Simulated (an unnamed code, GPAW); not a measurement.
**Second-order optical response of Ga2SeO (model structure)**

Wanted: χ(2) of Ga2SeO (model structure) below and across the gap. The structure is a model built here, which may or may not match a known phase. The cell is first relaxed with the unnamed code.

Program: GPAW 26.7.0. Level of theory: DFT, PBE, plane-wave PAW (GPAW data sets), scalar-relativistic, independent-particle second-harmonic generation. Results are calculated unless marked as measured.

## Step 1: Set-up

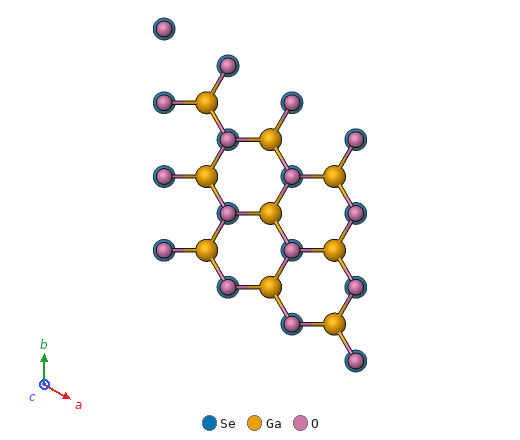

Start, viewed from above; selenium blue, gallium orange, oxygen pink. 3×3×1 cells are drawn. Bonds to atoms that aren't drawn are left out. Some periodic images of atoms are drawn too.

The cell holds 4 atoms: 1 Se, 2 Ga and 1 O. Cell: a = 3.448 Å, b = 3.448 Å, c = 32.521 Å, α = 90.0°, β = 90.0°, γ = 120.0°. All S replaced by O in a single layer of Ga2SeS. Vacuum lies along c. The height across the vacuum is the one that the program set for its solve, not the one typed.

As a file:

```cif
data_structure
_symmetry_space_group_name_H-M 'P 1'
_symmetry_Int_Tables_number 1
_cell_length_a 3.4483
_cell_length_b 3.4483
_cell_length_c 32.5209
_cell_angle_alpha 90.000
_cell_angle_beta 90.000
_cell_angle_gamma 120.000
_cell_volume 334.88
loop_
_atom_site_label
_atom_site_type_symbol
_atom_site_fract_x
_atom_site_fract_y
_atom_site_fract_z
_atom_site_occupancy
Se1 Se 0.00000 0.00000 0.25142 1
Ga2 Ga 0.66667 0.33333 0.35614 1
Ga3 Ga 0.66667 0.33333 0.28579 1
O4 O 0.00000 0.00000 0.38550 1
```

## Step 2: Relaxation

Spectra hang on bond lengths, so the cell is first brought to its minimum.

This step: DFT, PBE, plane-wave PAW, default files, scalar-relativistic, relaxation (unnamed code).

Input file input.yaml:

```yaml
crystal:
  lattice:
    - [3.4482511101, 2.9e-09, 0.0]
    - [-1.7241255575, 2.9862730585, 0.0]
    - [0.0, 0.0, 20.71316188]
  atoms:
    - { symbol: Se, position: [0.0, 0.0, 0.39474257] }
    - { symbol: Ga, position: [0.6666666667, 0.3333333333, 0.55916283] }
    - { symbol: Ga, position: [0.6666666667, 0.3333333333, 0.44870689] }
    - { symbol: O, position: [0.0, 0.0, 0.60525743] }
  periodic: [true, true, false]
kpoints:
  mp_grid: { grid: [8, 8, 1] }
scf:
  occupations: { method: fermi_dirac, width: 0.05 }
hamiltonian:
  xc: pbe
output:
  forces: true
  stress: true
  write_density: true
  write_potential: true
  elf: true
  volumetric_format: npy
relax:
  f_tol: 0.02
  max_steps: 50
  cell: {}
```

The run is started by

```
> dft run input.yaml --threads 1 --pin off --max-ram 4096MiB --backend cpu --events-out ev --progress --plain --runs-dir out
```

Numbers of over 12 decimals in the logs are rounded to 6 here.

The program printed:

```text
[...]
cell:  # Å, volume = 337.7101 Å³
    - [3.462787, 2.8765830230139804e-9, 0]
    - [-1.731393, 2.998861, 0]
    - [0, 0, 32.520857]
  atoms:
    - { symbol: Se, position: [2.312964634590123e-17, -1.2993890019905893e-17, 0.246839] }
    - { symbol: Ga, position: [0.666667, 0.333333, 0.364141] }
    - { symbol: Ga, position: [0.666667, 0.333333, 0.287658] }
    - { symbol: O, position: [2.312964634566432e-17, -1.2499912074869272e-17, 0.380213] }
[key lines of the parts left out:]
SCF converged after 9 iterations
Free energy (F): -13603.293144 eV
Fermi energy:    -4.781695 eV
P = ½ c Tr σ = 0.0342 N/m
```

The job ended after 45 s (1 thread of Arm Neoverse V2, shared host; peak memory 0.51 GiB).

With the open boundary the program solves in a cell lengthened to 32.5 Å along the normal; volumes below are of that cell.

The steps of the relaxation:

```tsv
step	energy less that of the first step (eV)	largest force component (eV/Å)	volume (Å³)
1	0.0000	4.4941	334.88
2	-0.9689	0.8674	340.97
3	-1.0079	0.1739	337.05
4	-1.0095	0.0294	337.45
5	-1.0095	0.0017	337.71
6*	-1.0103	0.0017	337.71
```

Relaxation steps marked * repeat the geometry before them on a plane-wave basis chosen anew for their cell, so energy and pressure can jump there.

The run keeps the 6 symmetry operations that it works with, so distortions that break them were not tested.

```tsv
cell as run	before	after	change
a (Å)	3.448	3.463	+0.4 %
b (Å)	3.448	3.463	+0.4 %
```

The atoms that moved most (Å, along periodic axes as changes of fractional coordinates times the final cell, across vacuum about the mean position):

```tsv
atom	dx	dy	dz	length
Ga2	0.000	0.000	0.260	0.260
O4	0.000	0.000	-0.172	0.172
Se1	0.000	0.000	-0.149	0.149
Ga3	0.000	0.000	0.061	0.061
```

The relaxed structure:

```cif
data_structure
_symmetry_space_group_name_H-M 'P 1'
_symmetry_Int_Tables_number 1
_cell_length_a 3.4628
_cell_length_b 3.4628
_cell_length_c 32.5209
_cell_angle_alpha 90.000
_cell_angle_beta 90.000
_cell_angle_gamma 120.000
_cell_volume 337.71
loop_
_atom_site_label
_atom_site_type_symbol
_atom_site_fract_x
_atom_site_fract_y
_atom_site_fract_z
_atom_site_occupancy
Se1 Se 0.00000 0.00000 0.24684 1
Ga2 Ga 0.66667 0.33333 0.36414 1
Ga3 Ga 0.66667 0.33333 0.28766 1
O4 O 0.00000 0.00000 0.38021 1
```

The relaxation ends with a largest force component of 0.0017 eV/Å.

## Step 3: Ground state

First the ground state: is it a metal or has it a gap?

This step: DFT, PBE, plane-wave PAW (GPAW data sets), scalar-relativistic, ground state (GPAW 26.7.0).

The cell differs from the one that the last finished run ended in (c 32.521 → 20.713 Å).

Input file gs.py:

```python
from ase import Atoms
from ase.dft.bandgap import bandgap
from gpaw import GPAW, PW, FermiDirac

atoms = Atoms(['Se', 'Ga', 'Ga', 'O'],
              cell=[[3.462786737600, 0.000000002893, 0.000000000000],
                    [-1.731393371306, 2.998861281203, 0.000000000000],
                    [0.000000000000, 0.000000000000, 20.713161880000]],
              scaled_positions=[[0.000000000000, 1.000000000000, 0.395298104600],
                                [0.666666666667, 0.333333333333, 0.579468193600],
                                [0.666666666667, 0.333333333333, 0.459385556700],
                                [0.000000000000, 1.000000000000, 0.604701895400]],
              pbc=[True, True, False])
atoms.calc = GPAW(mode=PW(400), xc='PBE', kpts={'size': (7, 7, 1), 'gamma': True},
                  occupations=FermiDirac(0.05), maxiter=150, txt='gs.txt')
print('energy (eV)', atoms.get_potential_energy())
print('Fermi level (eV)', atoms.calc.get_fermi_level())
print('valence electrons', atoms.calc.get_number_of_electrons())
print('gap (eV)', bandgap(atoms.calc, output=None)[0])
print('direct gap (eV)', bandgap(atoms.calc, direct=True, output=None)[0])
atoms.calc.write('gs.gpw')
```

The run is started by

```
> OMP_NUM_THREADS=1 python gs.py
```

The program printed:

```text
__  _  _
 | _ |_)|_||  |
 |__||  | ||/\| - 26.7.0

Versions:
  Python: 3.12.14
  ASE:    3.29.0
  Numpy:  2.5.5
  Scipy:  1.18.1
  Libxc:  7.0.0

Input parameters:
  mode=PW(ecut=400.0),
  kpts=MonkhorstPack(size=(7, 7, 1), gamma=True),
  maxiter=150,
  occupations=Occupations(name='fermi-dirac', width=0.05, fixmagmom=False),
  xc=XC(name='PBE')

Diagonalizing LCAO Hamiltonian
Converting LCAO to pw mode

        O

[...]
|          2 |        -8.603 |     2.000 |
[...]
|         13 |         3.801 |     0.000 |
|         14 |         4.353 |     0.000 |

Gap: 0.384 eV
Transition (v -> c):
  (s=0, k=0, n=8, [0.00, 0.00, 0.00]) -> (s=0, k=0, n=9, [0.00, 0.00, 0.00])
No difference between direct/indirect transitions
vacuum-level: 3.478  # V

--- standard output ---
energy (eV) -15.929888
Fermi level (eV) -1.348936
valence electrons 18.0
gap (eV) 0.383947
direct gap (eV) 0.383947
[key lines of the parts left out:]
Converged in 11 steps
Free energy:     -15.930183
dipole moment: (-7.809461, -21.565744, 0.003185)  # |e|*Ang
```

Read-outs, printed or worked out from the files:

```
energy                 : -15.93 eV
Fermi energy           : -1.349 eV
gap on the k-mesh      : 0.3839 eV
direct gap on the mesh : 0.3839 eV
electrons              : 18
```

There is a gap, 0.38 eV on this mesh (points off the mesh can give less).

## Step 4: Momentum matrix elements

First the matrix elements, on the mesh without point-group folding.

This step: DFT, PBE, plane-wave PAW (GPAW data sets), scalar-relativistic, bands at fixed density, momentum matrix elements (GPAW 26.7.0).

Input file nlo.py:

```python
from ase.dft.bandgap import bandgap
from gpaw import GPAW, FermiDirac
from gpaw.nlopt.matrixel import make_nlodata

calc = GPAW('gs.gpw').fixed_density(kpts={'size': (18, 18, 1), 'gamma': True}, nbands=31, convergence={'bands': 25},
                                    occupations=FermiDirac(0.001), symmetry={'point_group': False, 'time_reversal': True}, txt='nlo.txt')
print('gap (eV)', bandgap(calc, output=None)[0])
print('direct gap (eV)', bandgap(calc, direct=True, output=None)[0])
print('top band over the Fermi level (eV)', min(calc.get_eigenvalues(kpt=k)[24] for k in range(len(calc.get_ibz_k_points()))) - calc.get_fermi_level())
calc.write('nlo.gpw', mode='all')
make_nlodata('nlo.gpw', ni=0, nf=25).write('mml.npz')
```

The run is started by

```
> OMP_NUM_THREADS=1 python nlo.py
```

The program printed:

```text
Diagonalizing LCAO Hamiltonian
Converting LCAO to pw mode
convergence criteria:
- Maximum integral of absolute [eigenst]ate change: 4e-08 eV^2 / valence electron
maximum number of iterations: 150

SCF iterations
|iter     |      energy | eigst |  dens |
|iter:   1||             | +2.40 |       |
|iter:   2||             | +1.24 |       |
|iter:   3||             | +0.05 |       |
[...]
|iter:   7||             | -5.58 |       |
|iter:   8||             | -6.78 |       |
|iter:   9||             | -7.45c|       |
SCF steps: 9
  __  _  _
 | _ |_)|_||  |
[...]
Versions:
  Python: 3.12.14
  ASE:    3.29.0
  Numpy:  2.5.5
  Scipy:  1.18.1
  Libxc:  7.0.0

Input parameters:
  mode=PW(ecut=400.0),
  convergence={'bands': 25},
  gpts=array([16, 16, 96]),
  kpts=MonkhorstPack(size=(18, 18, 1), gamma=True),
  maxiter=150,
  nbands=31,
  occupations=Occupations(name='fermi-dirac', width=0.001, fixmagmom=False),
  parallel={},
  symmetry=Symmetry(point_group=False),
  xc=XC(name='PBE')

--- standard output ---
gap (eV) 0.383947
direct gap (eV) 0.383947
top band over the Fermi level (eV) 10.326626
Calculating momentum matrix elements for spin channel 0.
```

## Step 5: Second-harmonic generation

χ(2) couples two photons to one and vanishes in a crystal with a centre of inversion.

This step: DFT, PBE, plane-wave PAW (GPAW data sets), scalar-relativistic, independent-particle second-harmonic generation (GPAW 26.7.0).

Input file shg.py:

```python
import numpy as np
from gpaw.mpi import world
from gpaw.nlopt.basic import NLOData
from gpaw.nlopt.shg import get_shg

nlodata = NLOData.load('mml.npz', comm=world)
w = np.linspace(0.05, 6, 121)
for pol in ['xxy', 'xxz', 'zxx', 'zzz']:
    x = get_shg(nlodata, freqs=w, eta=0.05, pol=pol, eshift=0, gauge='lg', out_name=f'shg_{pol}.npy')
    np.savetxt(f'shg_{pol}.txt', np.c_[w, x[1].real * 1e12, x[1].imag * 1e12], fmt='%.5g', header='eV, Re and Im chi(2) in pm/V')
```

The run is started by

```
> OMP_NUM_THREADS=1 python shg.py
```

The program printed:

```text

--- standard output ---
Calculating SHG spectrum (in 1 cores).
Calculation in the lg gauge for element xxy.

Calculating SHG spectrum (in 1 cores).
Calculation in the lg gauge for element xxz.

Calculating SHG spectrum (in 1 cores).
Calculation in the lg gauge for element zxx.

Calculating SHG spectrum (in 1 cores).
Calculation in the lg gauge for element zzz.
```

Read-outs, printed or worked out from the files:

- largest chi(2) component at low energy: 1059 nm pm/V
- largest chi(2) at a resonance: 3131 nm pm/V

Sum at mesh points, not converged in k. |χ(2)(−2ω;ω,ω)| against pump photon energy; values in nm pm/V:

```tsv
pump photon energy (eV)	xxy	xxz	zxx	zzz
1	48.8	109	308	88.0
2	228	323	170	200
3	425	254	310	983
4	54.9	142	38.1	186
5	81.8	23.8	115	224
6	44.3	49.5	67.9	20.9
```

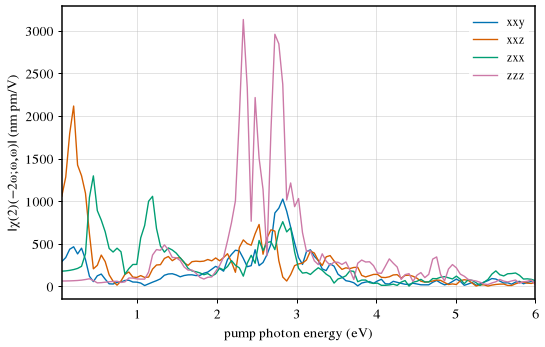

|χ(2)(−2ω;ω,ω)| against pump photon energy.

## Step 6: Shift current

The shift current is the intrinsic part of the bulk photovoltaic effect.

This step: DFT, PBE, plane-wave PAW (GPAW data sets), scalar-relativistic, independent-particle shift current (GPAW 26.7.0).

Input file shift.py:

```python
import numpy as np
from gpaw.mpi import world
from gpaw.nlopt.basic import NLOData
from gpaw.nlopt.shift import get_shift

nlodata = NLOData.load('mml.npz', comm=world)
w = np.linspace(0.0, 8, 121)
for pol in ['xxy', 'xxz', 'zxx', 'zzz']:
    x = get_shift(nlodata, freqs=w, eta=0.05, pol=pol, eshift=0, Etol=0.01, out_name=f'shift_{pol}.npy')
    np.savetxt(f'shift_{pol}.txt', np.c_[w, x[1].real * 1e6], fmt='%.5g', header='eV, sigma in uA/V^2')
```

The run is started by

```
> OMP_NUM_THREADS=1 python shift.py
```

The program printed:

```text

--- standard output ---
Calculating shift current (in 1 cores).
Calculation for element xxy.

Calculating shift current (in 1 cores).
Calculation for element xxz.

Calculating shift current (in 1 cores).
Calculation for element zxx.

Calculating shift current (in 1 cores).
Calculation for element zzz.
```

This step gave:

| Item | Value |
| --- | --- |
| largest shift conductivity in size | 36.78 nm uA/V² |

Sum at mesh points, not converged in k. Shift-current conductivity against photon energy; values in nm uA/V²:

```tsv
photon energy (eV)	xxy	xxz	zxx	zzz
0.0	0	0	0	0
0.5	3.28	1.59	10.0	0.0414
1.0	2.82	0.582	4.28	0.210
1.5	1.46	0.645	2.38	0.555
2.0	-0.00915	1.20	0.541	0.230
2.5	-4.99	14.3	-0.106	4.55
3.0	-5.06	12.0	16.6	19.2
3.5	-0.550	-0.804	4.35	5.77
4.0	-11.3	9.83	2.54	-0.615
4.5	9.78	25.1	16.2	2.40
5.0	9.29	3.81	-10.7	7.90
5.5	6.90	-0.343	0.499	1.14
6.0	12.4	-14.1	8.68	7.96
6.5	9.45	-1.00	22.0	2.39
7.0	-9.70	-2.55	7.65	-1.27
7.5	10.6	25.5	5.86	6.81
8.0	6.63	4.31	7.68	1.45
```

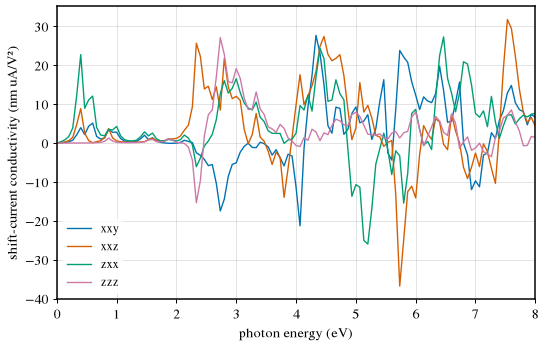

Shift-current conductivity against photon energy.

## Step 7: Scissors in SHG of 1 eV

A scissors shift moves all empty bands up rigidly, as a cheap stand-in for the quasiparticle correction.

This step: DFT, PBE, plane-wave PAW (GPAW data sets), scalar-relativistic, independent-particle second-harmonic generation (GPAW 26.7.0).

Input file shg.py:

```python
import numpy as np
from gpaw.mpi import world
from gpaw.nlopt.basic import NLOData
from gpaw.nlopt.shg import get_shg

nlodata = NLOData.load('mml.npz', comm=world)
w = np.linspace(0.05, 6, 121)
for pol in ['xxy', 'xxz']:
    x = get_shg(nlodata, freqs=w, eta=0.05, pol=pol, eshift=1, gauge='lg', out_name=f'shg_{pol}.npy')
    np.savetxt(f'shg_{pol}.txt', np.c_[w, x[1].real * 1e12, x[1].imag * 1e12], fmt='%.5g', header='eV, Re and Im chi(2) in pm/V')
```

The run is started by

```
> OMP_NUM_THREADS=1 python shg.py
```

The program printed:

```text

--- standard output ---
Calculating SHG spectrum (in 1 cores).
Calculation in the lg gauge for element xxy.

Calculating SHG spectrum (in 1 cores).
Calculation in the lg gauge for element xxz.
```

This step gave:

```
largest chi(2) component at low energy : 99.74 nm pm/V
largest chi(2) at a resonance          : 633.1 nm pm/V
```

The |χ(2)(−2ω;ω,ω)| by pump photon energy; values in nm pm/V:

```tsv
pump photon energy (eV)	xxy	xxz
0.25	49.3	115
0.50	74.1	205
0.75	143	437
1.00	89.0	172
1.25	63.6	151
1.50	38.7	84.5
1.75	56.8	143
2.00	99.0	166
2.25	84.2	157
2.50	180	117
2.75	191	130
3.00	187	181
3.25	340	203
3.50	306	180
3.75	353	113
4.00	236	43.6
4.25	59.3	154
4.50	66.7	92.7
4.75	30.5	58.4
5.00	52.2	43.3
5.25	16.3	69.9
5.50	32.6	54.4
5.75	3.74	34.2
6.00	36.1	1.29
```

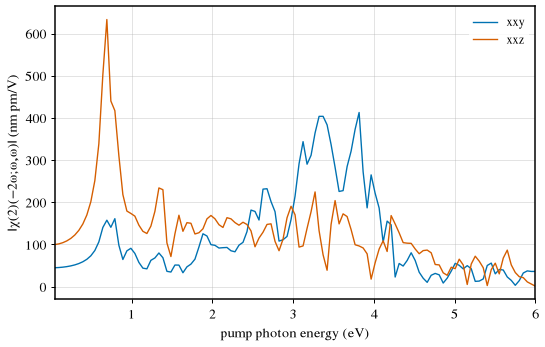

|χ(2)(−2ω;ω,ω)|, plotted against pump photon energy.

The low-energy χ(2) xxz goes from 1059 to 99.7 nm pm/V.

## Step 8: Outcome

```json
{
 "largest chi(2) component at low energy (second-harmonic generation, xxz)": "1059 nm pm/V",
 "largest shift conductivity in size (shift current)": "36.8 nm uA/V²",
 "largest chi(2) component at low energy (scissors in SHG of 1 eV, xxz)": "99.7 nm pm/V"
}
```

χ(2) at low energy, read on the largest component that both runs hold, moves in “scissors in SHG of 1 eV” (-91 %). The largest component at low energy is 1059 nm pm/V; the highest resonance of the components run reaches 3131 nm pm/V on the program's fine grid, a height that hangs on mesh and broadening. Heights and fine structure depend on the k-mesh and the broadening typed. These are independent-particle sums without local fields or excitons; the scissors shift is typed, and χ(2) falls as the gap grows. The scripts print values over the cell's volume; the tables give them times the cell height, 2.07 nm. Far below the gap xxz and zxx should agree (Kleinman symmetry); they don't here, so these values are doubtful.

[Machine, clock and banner lines and Python warnings are left out of the logs.]

[Logs are printed without paths, hosts, clocks, repeated set-up lines and the standing remarks that a program may print on its own settings, such as how far it seeks lower states.]

[Hosts, paths, dates, database ids (printed as entryN), source tags and the programs' standing remarks are cut or masked in the printed files.]
